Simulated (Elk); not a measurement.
# CaSe: ε₂ on two meshes of k-points

CaSe, cubic, space group Fm3̄m (No. 225), with a = 5.912 Å. Two runs with PBE in Elk differ in the mesh of k-points alone. The plot shows ε₂, with Lorentzian lines of 0.30 eV full width.

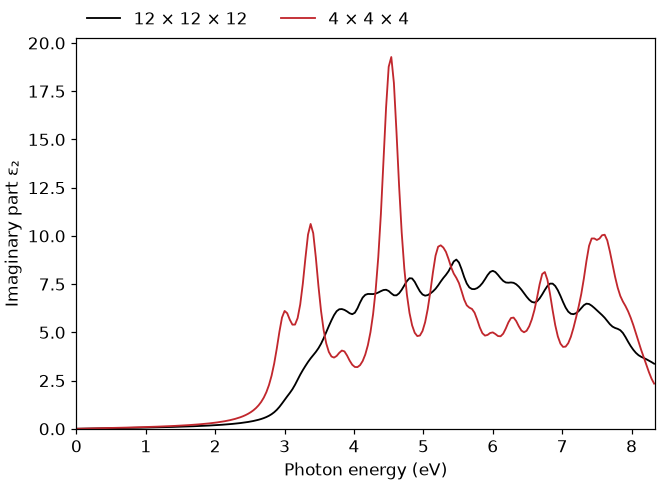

The two curves differ by up to 64 % of the tallest peak. The coarse mesh has peaks at 3.4, 4.5 and 7.6 eV where the fine one gives less than two thirds of the height. With few points each transition shows as a line of its own, so such peaks belong largely to the sampling, not to the crystal. The dielectric constant ε∞ changes as well, from 6.64 to 5.95.

Unless a measurement is named, the values are calculated.

Measured cost of this study's runs, whether or not they are used above (Elk, PBE, LAPW, CaSe, 2 atoms), all on 4 threads of Arm Neoverse V2, shared host:

| run | k-mesh | wall time |
| --- | --- | --- |
| SCF | 4×4×4 | 3.5 s |
| independent-particle spectrum | 4×4×4 | 0.25 s |
| SCF | 12×12×12 | 7.1 s |
| independent-particle spectrum | 12×12×12 | 1.9 s |

Each time is that of one step. Some steps read the files of earlier runs, which need not all be listed here.
